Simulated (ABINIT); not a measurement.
# Phonon dispersion of K

K in the cubic space group Im3̄m, with a = 5.292 Å. The phonons were computed with PBE in ABINIT from force constants that density-functional perturbation theory gave on 4 × 4 × 4 wavevectors (a plane-wave cutoff of 898 eV and 8 × 8 × 8 k-points), at the computed lattice constants. The density of states is smoothed a little.

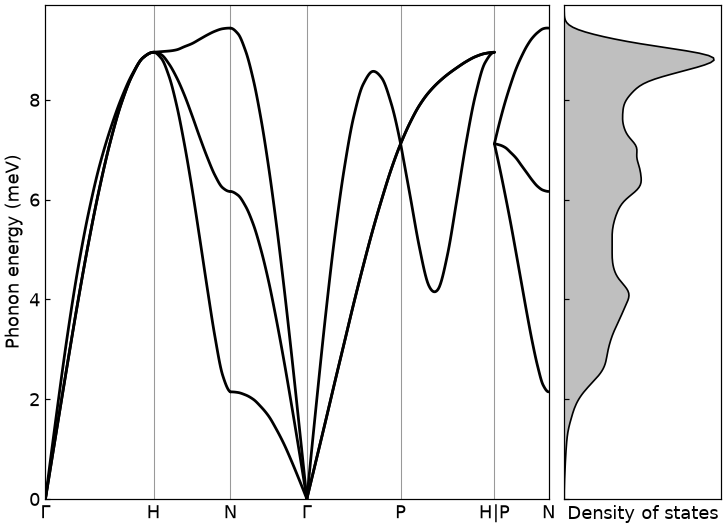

**What is the highest frequency on the path, in meV and in cm⁻¹?** 9.4 meV, which is 76.1 cm⁻¹.

**Which of the acoustic branches coincide along a line from Γ?** Along Γ–P, for example, the two lowest branches coincide: they are the transverse acoustic pair, which reaches 7.1 meV at P.

**How many atoms does the primitive cell hold, judging by the number of branches?** One: there are 3 branches, three for each atom.

**What do the slopes of the acoustic branches at Γ tell?** The slopes of the acoustic branches next to Γ give speeds of sound towards H of 1.7 km/s for the two transverse waves and 2.1 km/s for the longitudinal one.

Measured cost of this study's runs, whether or not they are used above (ABINIT, PBE, K, 1 atom, k-mesh 8×8×8, cutoff 33 Ha), on shared hosts:

| run | q-mesh | hardware | wall time |
| --- | --- | --- | --- |
| single point | – | 4 MPI ranks of Arm Neoverse N1 | 22 s |
| phonons by linear response | 4×4×4 | 4 MPI ranks of Arm Neoverse N1 | 47 min |
| phonon dispersion | 4×4×4 | 1 thread of Arm Neoverse N1 | 0.58 s |

Each time is that of one step. Some steps read the files of earlier runs, which need not all be listed here.
